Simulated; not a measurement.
# WC: crystal structure

WC, tetragonal, space group P4/nmm (No. 129), with a = 3.041 Å and c = 4.441 Å. Cell and atoms were relaxed with PBEsol.

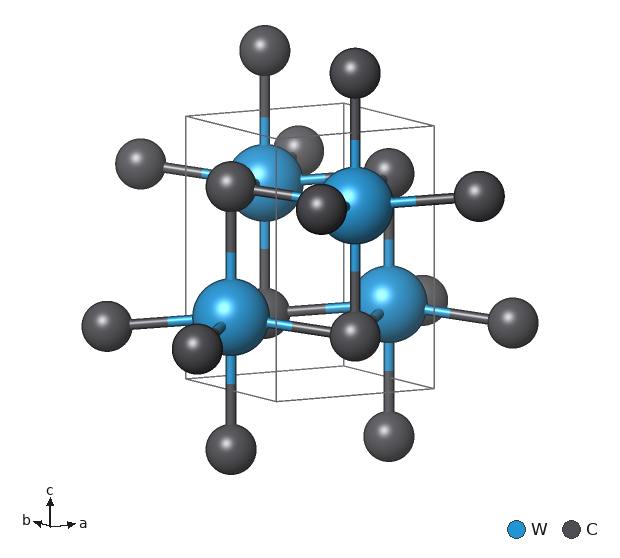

The frame is the conventional cell. Atoms beyond the cell are drawn where they complete the neighbours of those inside.

Around each W lie six C, at the corners of a distorted octahedron, 2.16–2.24 Å away. The WC₆ octahedra share edges and corners with one another. Each C is bound to six W. Taken together, the bonds run through the whole crystal in three dimensions.

The conventional cell holds 2 formula units in 41.1 Å³, which makes a density of 15.84 g/cm³. Whether WC takes this structure at room conditions isn't tested here.

Run time: 18 s on 4 threads of Arm Neoverse V2, shared host (cell relaxation, PBEsol, WC, 4 atoms, k-mesh 12×12×10, cutoff 420 eV).
